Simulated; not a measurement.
**SiNH5: geometry relaxation**

The run: geometry relaxation of SiNH5. Method and program: RKS PBE0-D4/def2-TZVP.

Figures and captions count atoms from 1; the log counts them from 0 in places.

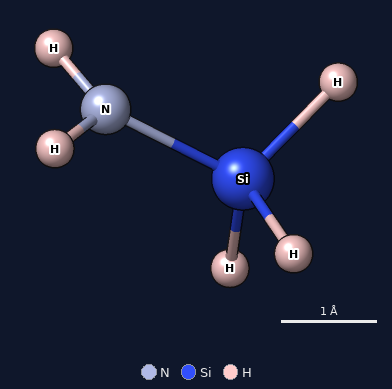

**Figure 1.** The structure as given in the input (ball-and-stick view, seen at a tilt). Bond lengths as drawn: H–N 1.00 to 1.01 Å, H–Si 1.49 to 1.50 Å and N–Si 1.71 Å.

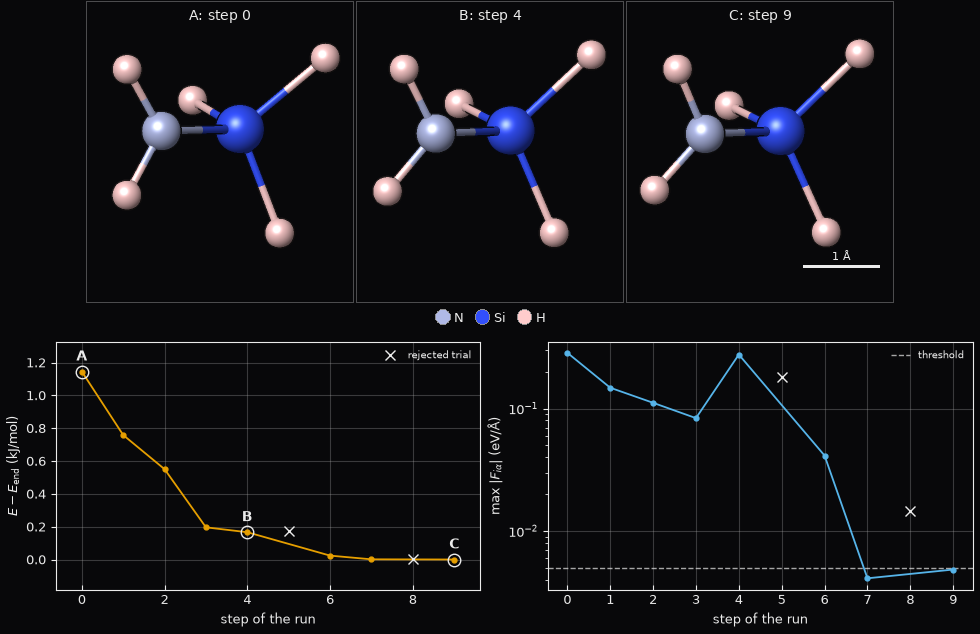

**Figure 2.** Frames of the relaxation (ball-and-stick view, seen at a tilt) above the curves, on which the letters mark them (the first geometry is step 0 here and step 1 in the log).

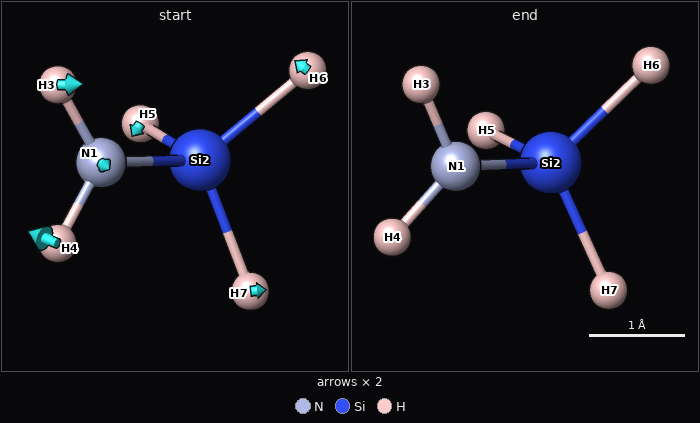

**Figure 3.** Before (left) and after (right) the relaxation, at one scale (ball-and-stick view, seen at a tilt). The teal arrows give the displacements, magnified 2 times. The largest move after the best rigid fit is that of H4, 0.21 Å. Largest moves by element: H 0.21 Å, N 0.08 Å, Si 0.03 Å. Distances before and after: N1–Si2 1.708 → 1.720 Å. Among the angles that change: Si2–N1–H3 123.9° → 119.6°, N1–Si2–H6 111.5° → 107.8°. The energy falls by 1.15 kJ/mol in 9 geometry steps. Largest force component: 0.29 eV/Å at the start, 0.0049 eV/Å at the end. The line search rejected the trial steps at points 5, 8 (counted from 0) and went back. (Atoms are counted from 1 in the order of the input.)

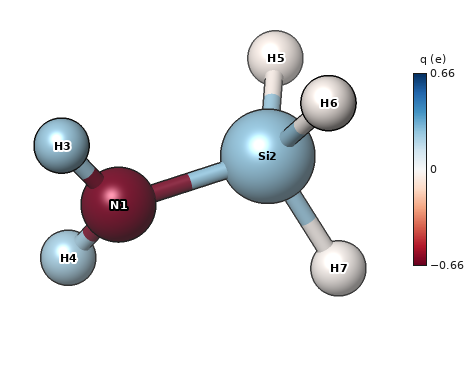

**Figure 4.** Mulliken charges, as the colour of each atom (ball-and-stick view, seen at a tilt; atoms are numbered from 1 in the order of the input; Mulliken charges depend strongly on the basis). By element: N −0.63, Si +0.28 and H −0.05 to +0.24 e.

These pictures come from the run below.

The input
```yaml
crystal:
  periodic: [false, false, false]
  atoms:
    - {symbol: N, position_ang: [1.113786, 0.603966, -1.723120]}
    - {symbol: Si, position_ang: [-0.212189, 1.676891, -1.642520]}
    - {symbol: H, position_ang: [1.392019, -0.003508, -0.967815]}
    - {symbol: H, position_ang: [1.468167, 0.297333, -2.611965]}
    - {symbol: H, position_ang: [-1.561142, 1.040592, -1.515860]}
    - {symbol: H, position_ang: [-0.085801, 2.613809, -0.493595]}
    - {symbol: H, position_ang: [-0.215115, 2.449107, -2.914248]}
basis:
  gaussian: {orbitals: def2-TZVP}
hamiltonian: {xc: pbe0, dispersion: d4}
relax: {f_tol: 0.005, max_steps: 200}
```

Launch command:
```bash
dft run in.yaml --threads 4 --pin off --events-out ev --progress --plain --max-ram 46080MiB --backend cpu
```

The program's output
```
Functional definition: PBE0
  name "PBE0"
  cite "Adamo & Barone, J. Chem. Phys. 110, 6158 (1999) doi:10.1063/1.478522"
  cite "Perdew, Burke & Ernzerhof, Phys. Rev. Lett. 77, 3865 (1996) doi:10.1103/PhysRevLett.77.3865"
  parent pbe
  parameter a = 0.25
  parameter kappa = 0.804
  parameter beta = 0.06672455060314922
  exchange = (1 - a)*pbe_x(kappa = kappa, mu = beta*pi^2/3) + a*exact_x
  correlation = pbe_c(beta = beta)
643 factors; their error is unknown
mean field evaluation 1: about -9439.4861 eV, gradient 5.6e1 eV
mean field evaluation 2: about -9432.2717 eV, gradient 7.6e1 eV
mean field evaluation 4: about -9445.2031 eV, gradient 1.0e0 eV
mean field evaluation 8: about -9445.2433 eV, gradient 2.2e-2 eV
mean field -9445.24326147 eV, -347.1062876432 hartree, gradient 4.8e-5 eV, S^2 0.000000; 0 other end points of the search recorded, 0 dependent functions left out
the calculation of the forces begins
reference -9445.24328870 eV, -347.1062886440 hartree; 13, 13 occupied and 85, 85 virtual orbitals, 643 factors
relax step   1: F+E_penalty+E_count = -9445.31267689 eV  Δ(F+E_penalty+E_count) = +0.000e0 eV  max|allowed force component| = 2.855e-1 eV/Å  Δτ_max = 0.0000 Å  (23 SCF iters, accepted)
these checks for a lower state are left out or cut short: starts, cluster_reference, orbital_swaps, neighbouring_geometries, increment
643 factors; their error is unknown
mean field evaluation 16: about -9445.2100 eV, gradient 2.8e-3 eV
mean field -9445.24725636 eV, -347.1064344528 hartree, gradient 8.4e-6 eV, S^2 0.000000; 0 other end points of the search recorded, 0 dependent functions left out
the calculation of the forces begins
reference -9445.24728357 eV, -347.1064354528 hartree; 13, 13 occupied and 85, 85 virtual orbitals, 643 factors
relax step   2: F+E_penalty+E_count = -9445.31668706 eV  Δ(F+E_penalty+E_count) = -4.010e-3 eV  max|allowed force component| = 1.481e-1 eV/Å  Δτ_max = 0.0161 Å  (28 SCF iters, accepted)
these checks for a lower state are left out or cut short: starts, cluster_reference, orbital_swaps, neighbouring_geometries, increment
643 factors; their error is unknown
mean field -9445.24943865 eV, -347.1065146504 hartree, gradient 8.6e-6 eV, S^2 0.000000; 0 other end points of the search recorded, 0 dependent functions left out
the calculation of the forces begins
reference -9445.24946583 eV, -347.1065156491 hartree; 13, 13 occupied and 85, 85 virtual orbitals, 643 factors
relax step   3: F+E_penalty+E_count = -9445.31884170 eV  Δ(F+E_penalty+E_count) = -2.155e-3 eV  max|allowed force component| = 1.115e-1 eV/Å  Δτ_max = 0.0229 Å  (27 SCF iters, accepted)
these checks for a lower state are left out or cut short: starts, cluster_reference, orbital_swaps, neighbouring_geometries, increment
643 factors; their error is unknown
mean field evaluation 32: about -9445.2531 eV, gradient 1.3e-4 eV
mean field -9445.25311735 eV, -347.1066498402 hartree, gradient 1.0e-5 eV, S^2 0.000000; 0 other end points of the search recorded, 0 dependent functions left out
the calculation of the forces begins
reference -9445.25314448 eV, -347.1066508373 hartree; 13, 13 occupied and 85, 85 virtual orbitals, 643 factors
relax step   4: F+E_penalty+E_count = -9445.32251408 eV  Δ(F+E_penalty+E_count) = -3.672e-3 eV  max|allowed force component| = 8.358e-2 eV/Å  Δτ_max = 0.0978 Å  (27 SCF iters, accepted)
these checks for a lower state are left out or cut short: starts, cluster_reference, orbital_swaps, neighbouring_geometries, increment
643 factors; their error is unknown
mean field -9445.25341626 eV, -347.1066608249 hartree, gradient 9.1e-6 eV, S^2 0.000000; 0 other end points of the search recorded, 0 dependent functions left out
the calculation of the forces begins
reference -9445.25344349 eV, -347.1066618255 hartree; 13, 13 occupied and 85, 85 virtual orbitals, 643 factors
relax step   5: F+E_penalty+E_count = -9445.32282326 eV  Δ(F+E_penalty+E_count) = -3.092e-4 eV  max|allowed force component| = 2.762e-1 eV/Å  Δτ_max = 0.0311 Å  (26 SCF iters, accepted)
these checks for a lower state are left out or cut short: starts, cluster_reference, orbital_swaps, neighbouring_geometries, increment
643 factors; their error is unknown
mean field -9445.25337495 eV, -347.1066593067 hartree, gradient 1.1e-5 eV, S^2 0.000000; 0 other end points of the search recorded, 0 dependent functions left out
the calculation of the forces begins
reference -9445.25340225 eV, -347.1066603100 hartree; 13, 13 occupied and 85, 85 virtual orbitals, 643 factors
relax step   6: F+E_penalty+E_count = -9445.32276981 eV  Δ(F+E_penalty+E_count) = +5.345e-5 eV  max|allowed force component| = 1.802e-1 eV/Å  Δτ_max = 0.1299 Å  (25 SCF iters, rejected (line search))
these checks for a lower state are left out or cut short: starts, cluster_reference, orbital_swaps, neighbouring_geometries, increment
643 factors; their error is unknown
mean field -9445.25494467 eV, -347.1067169931 hartree, gradient 9.1e-6 eV, S^2 0.000000; 0 other end points of the search recorded, 0 dependent functions left out
the calculation of the forces begins
reference -9445.25497202 eV, -347.1067179979 hartree; 13, 13 occupied and 85, 85 virtual orbitals, 643 factors
relax step   7: F+E_penalty+E_count = -9445.32429983 eV  Δ(F+E_penalty+E_count) = -1.477e-3 eV  max|allowed force component| = 4.135e-2 eV/Å  Δτ_max = 0.0646 Å  (27 SCF iters, accepted)
these checks for a lower state are left out or cut short: starts, cluster_reference, orbital_swaps, neighbouring_geometries, increment
643 factors; their error is unknown
mean field -9445.25516475 eV, -347.1067250806 hartree, gradient 9.0e-6 eV, S^2 0.000000; 0 other end points of the search recorded, 0 dependent functions left out
the calculation of the forces begins
reference -9445.25519206 eV, -347.1067260844 hartree; 13, 13 occupied and 85, 85 virtual orbitals, 643 factors
relax step   8: F+E_penalty+E_count = -9445.32453414 eV  Δ(F+E_penalty+E_count) = -2.343e-4 eV  max|allowed force component| = 4.117e-3 eV/Å  Δτ_max = 0.0214 Å  (27 SCF iters, accepted)
these checks for a lower state are left out or cut short: starts, cluster_reference, orbital_swaps, neighbouring_geometries, increment
643 factors; their error is unknown
mean field evaluation 64: about -9445.2173 eV, gradient 7.7e-1 eV
mean field -9445.25515138 eV, -347.1067245894 hartree, gradient 9.0e-6 eV, S^2 0.000000; 0 other end points of the search recorded, 0 dependent functions left out
the calculation of the forces begins
reference -9445.25517872 eV, -347.1067255940 hartree; 13, 13 occupied and 85, 85 virtual orbitals, 643 factors
relax step   9: F+E_penalty+E_count = -9445.32452440 eV  Δ(F+E_penalty+E_count) = +9.738e-6 eV  max|allowed force component| = 1.452e-2 eV/Å  Δτ_max = 0.0157 Å  (26 SCF iters, rejected (line search))
these checks for a lower state are left out or cut short: starts, cluster_reference, orbital_swaps, neighbouring_geometries, increment
643 factors; their error is unknown
mean field -9445.25517605 eV, -347.1067254959 hartree, gradient 9.0e-6 eV, S^2 0.000000; 0 other end points of the search recorded, 0 dependent functions left out
the calculation of the forces begins
reference -9445.25520338 eV, -347.1067265002 hartree; 13, 13 occupied and 85, 85 virtual orbitals, 643 factors
relax step  10: F+E_penalty+E_count = -9445.32454587 eV  Δ(F+E_penalty+E_count) = -1.174e-5 eV  max|allowed force component| = 4.853e-3 eV/Å  Δτ_max = 0.0077 Å  (27 SCF iters, accepted)
643 factors; their error is unknown
mean field -9445.25517605 eV, -347.1067254959 hartree, gradient 3.5e-5 eV, S^2 0.000000; 1 other end points of the search recorded, 0 dependent functions left out
the calculation of the forces begins
reference -9445.25520338 eV, -347.1067265002 hartree; 13, 13 occupied and 85, 85 virtual orbitals, 643 factors
Total energy: -9445.32457320 eV, -347.1092757943 hartree
Atom 0 at     1.163368     0.656623    -1.747325 Å, force    -0.002981    -0.000433     0.000400 eV/Å
Atom 1 at    -0.210686     1.688736    -1.667801 Å, force     0.004853    -0.003267     0.001547 eV/Å
Atom 2 at     1.437941     0.130580    -0.933200 Å, force    -0.000570     0.002178    -0.003875 eV/Å
Atom 3 at     1.341780     0.129926    -2.587290 Å, force     0.000704     0.000049     0.001577 eV/Å
Atom 4 at    -1.537385     1.005876    -1.590767 Å, force    -0.000348     0.001089     0.000570 eV/Å
Atom 5 at    -0.076341     2.533054    -0.452661 Å, force    -0.002194     0.000571    -0.000228 eV/Å
Atom 6 at    -0.218952     2.533395    -2.890078 Å, force     0.000536    -0.000186     0.000010 eV/Å
Dipole moment:     0.088999    -0.271127    -0.005193 e Å
```

Trajectory as extended XYZ (Å, eV, eV/Å), 10 frames, from step=1 to step=10
```
7
Properties=species:S:1:pos:R:3:forces:R:3 step=1 energy=-9445.31268
N     1.1138    0.6040   -1.7231    0.1834  -0.1128   0.1365
Si   -0.2122    1.6769   -1.6425   -0.2855   0.1543  -0.0849
H     1.3920   -0.0035   -0.9678   -0.0684   0.0910  -0.1271
H     1.4682    0.2973   -2.6120    0.0013  -0.0441   0.0130
H    -1.5611    1.0406   -1.5159    0.0766  -0.0243   0.0199
H    -0.0858    2.6138   -0.4936    0.0600  -0.0490   0.0225
H    -0.2151    2.4491   -2.9142    0.0326  -0.0151   0.0200
7
Properties=species:S:1:pos:R:3:forces:R:3 step=2 energy=-9445.31669
N     1.1168    0.6153   -1.7217    0.1481  -0.0390  -0.0220
Si   -0.2175    1.6822   -1.6507   -0.1244   0.0679   0.0279
H     1.3814    0.0061   -0.9665   -0.0347   0.0162  -0.0114
H     1.4598    0.2888   -2.6083   -0.0039  -0.0392   0.0098
H    -1.5536    1.0268   -1.5124    0.0179   0.0107  -0.0188
H    -0.0769    2.6021   -0.4898    0.0074  -0.0089  -0.0017
H    -0.2104    2.4569   -2.9197   -0.0104  -0.0078   0.0162
7
Properties=species:S:1:pos:R:3:forces:R:3 step=3 energy=-9445.31884
N     1.1277    0.6262   -1.7214    0.0733   0.0366  -0.1115
Si   -0.2185    1.6860   -1.6528    0.0075  -0.0119   0.0434
H     1.3795    0.0155   -0.9649   -0.0151  -0.0264   0.0629
H     1.4468    0.2700   -2.6067   -0.0242  -0.0141   0.0249
H    -1.5483    1.0203   -1.5204   -0.0150   0.0102  -0.0129
H    -0.0746    2.5960   -0.4848   -0.0129  -0.0030  -0.0094
H    -0.2129    2.4641   -2.9180   -0.0136   0.0086   0.0026
7
Properties=species:S:1:pos:R:3:forces:R:3 step=4 energy=-9445.32251
N     1.1692    0.6602   -1.7372   -0.0250   0.0197   0.0469
Si   -0.2071    1.6863   -1.6586   -0.0587   0.0836  -0.0575
H     1.3778    0.0722   -0.9473    0.0732  -0.0615   0.0098
H     1.3867    0.1930   -2.6019    0.0049  -0.0332  -0.0097
H    -1.5322    1.0028   -1.5529    0.0145  -0.0058  -0.0032
H    -0.0760    2.5659   -0.4677    0.0028  -0.0102   0.0023
H    -0.2187    2.4978   -2.9035   -0.0118   0.0074   0.0114
7
Properties=species:S:1:pos:R:3:forces:R:3 step=5 energy=-9445.32282
N     1.1665    0.6666   -1.7398    0.1760  -0.2762   0.0259
Si   -0.2089    1.6883   -1.6608   -0.1056   0.1045  -0.0358
H     1.4004    0.0885   -0.9452   -0.0103   0.0819  -0.0534
H     1.3677    0.1693   -2.5952   -0.0385   0.0780   0.0520
H    -1.5332    1.0016   -1.5670    0.0056   0.0043   0.0008
H    -0.0768    2.5555   -0.4611   -0.0078  -0.0043  -0.0023
H    -0.2159    2.5084   -2.9000   -0.0195   0.0118   0.0129
7
Properties=species:S:1:pos:R:3:forces:R:3 step=6 energy=-9445.32277 accepted=F
N     1.1620    0.6579   -1.7597   -0.0186   0.0713  -0.0796
Si   -0.2101    1.6887   -1.6769   -0.0350   0.0268   0.0265
H     1.4783    0.1913   -0.9298    0.0466  -0.0634   0.1802
H     1.2994    0.0692   -2.5623    0.0178  -0.0467  -0.1263
H    -1.5365    1.0035   -1.6263   -0.0059   0.0010   0.0056
H    -0.0728    2.4993   -0.4402   -0.0117   0.0131   0.0063
H    -0.2206    2.5683   -2.8739    0.0067  -0.0022  -0.0126
7
Properties=species:S:1:pos:R:3:forces:R:3 step=7 energy=-9445.32430
N     1.1674    0.6580   -1.7507   -0.0151  -0.0091   0.0147
Si   -0.2087    1.6902   -1.6711    0.0075  -0.0239   0.0212
H     1.4396    0.1377   -0.9308   -0.0080   0.0223  -0.0414
H     1.3357    0.1174   -2.5849   -0.0040   0.0185   0.0247
H    -1.5337    1.0039   -1.5926    0.0000   0.0018  -0.0160
H    -0.0800    2.5281   -0.4507    0.0146   0.0026  -0.0062
H    -0.2205    2.5429   -2.8882    0.0051  -0.0122   0.0030
7
Properties=species:S:1:pos:R:3:forces:R:3 step=8 energy=-9445.32453
N     1.1639    0.6569   -1.7463   -0.0034  -0.0022   0.0027
Si   -0.2104    1.6886   -1.6666    0.0006  -0.0012  -0.0041
H     1.4336    0.1244   -0.9348    0.0027   0.0000   0.0006
H     1.3458    0.1358   -2.5890   -0.0011   0.0017   0.0011
H    -1.5372    1.0063   -1.5870    0.0003  -0.0017   0.0003
H    -0.0774    2.5368   -0.4541    0.0017  -0.0001   0.0022
H    -0.2185    2.5294   -2.8912   -0.0008   0.0036  -0.0027
7
Properties=species:S:1:pos:R:3:forces:R:3 step=9 energy=-9445.32452 accepted=F
N     1.1631    0.6571   -1.7487    0.0007   0.0008  -0.0005
Si   -0.2109    1.6886   -1.6683    0.0012   0.0018  -0.0013
H     1.4427    0.1369   -0.9330    0.0018  -0.0034   0.0144
H     1.3369    0.1236   -2.5850    0.0022  -0.0026  -0.0145
H    -1.5376    1.0055   -1.5946   -0.0009   0.0015   0.0025
H    -0.0763    2.5300   -0.4513   -0.0031   0.0004   0.0016
H    -0.2182    2.5364   -2.8882   -0.0018   0.0015  -0.0023
7
Properties=species:S:1:pos:R:3:forces:R:3 step=10 energy=-9445.32455
N     1.1634    0.6566   -1.7473   -0.0030  -0.0004   0.0004
Si   -0.2107    1.6887   -1.6678    0.0049  -0.0033   0.0015
H     1.4379    0.1306   -0.9332   -0.0006   0.0022  -0.0039
H     1.3418    0.1299   -2.5873    0.0007   0.0000   0.0016
H    -1.5374    1.0059   -1.5908   -0.0003   0.0011   0.0006
H    -0.0763    2.5331   -0.4527   -0.0022   0.0006  -0.0002
H    -0.2190    2.5334   -2.8901    0.0005  -0.0002   0.0000
```

Summary

- outcome: converged
- total energy: −9445.3246 eV
- mean-field energy: −9445.2552 eV
- dispersion energy: −0.0694 eV
- SCF solution under orbital rotations: stable
- largest force (length of the vector) at the end: 0.006 eV/Å
- dipole moment: 1.37 D
- hardware: 4 CPU threads, shared host
- wall time: 10 s (CPU time 14 s)
- peak memory: 1.1 GiB

Hardware used: 4 threads of AMD EPYC 7R13. The machine was shared, and the program was a development build.
